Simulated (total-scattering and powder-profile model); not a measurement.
# G(r) of Cs₂AgF₄ with X-rays and with neutrons

Cs₂AgF₄, tetragonal, space group I4/mmm (No. 139), with a = 4.581 Å and c = 14.192 Å. Both functions were computed from this structure, cut at Q = 18 Å⁻¹.

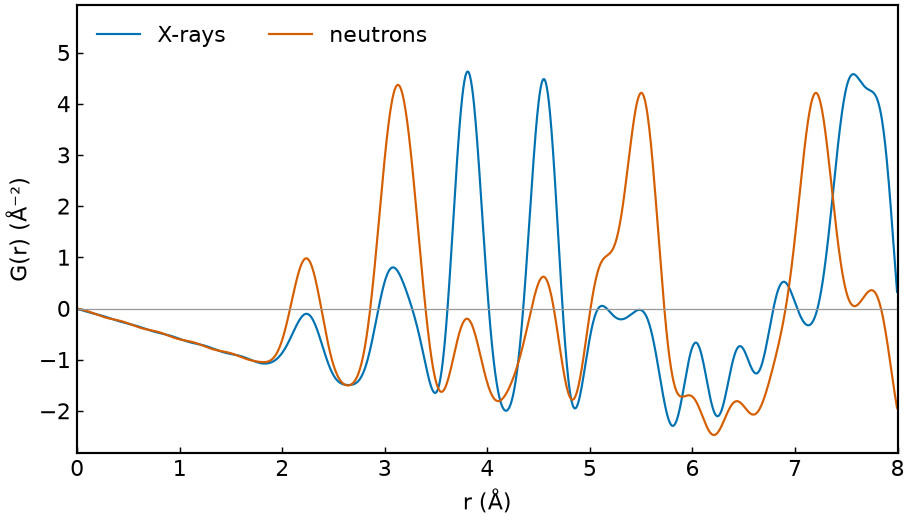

Every pair of atoms contributes at the same distance to both curves, but not with the same weight, since it counts by the product of what both atoms scatter. Cs–Cs pairs, nearest at 3.97 Å, have a weight of 3.98 with X-rays and 0.93 with neutrons (1 would be a pair of average scatterers). X-rays weigh atoms by their electrons (Cs 55, Ag 47 and F 9), neutrons by nuclear scattering lengths (Cs 5.4 fm, Ag 5.9 fm and F 5.7 fm).
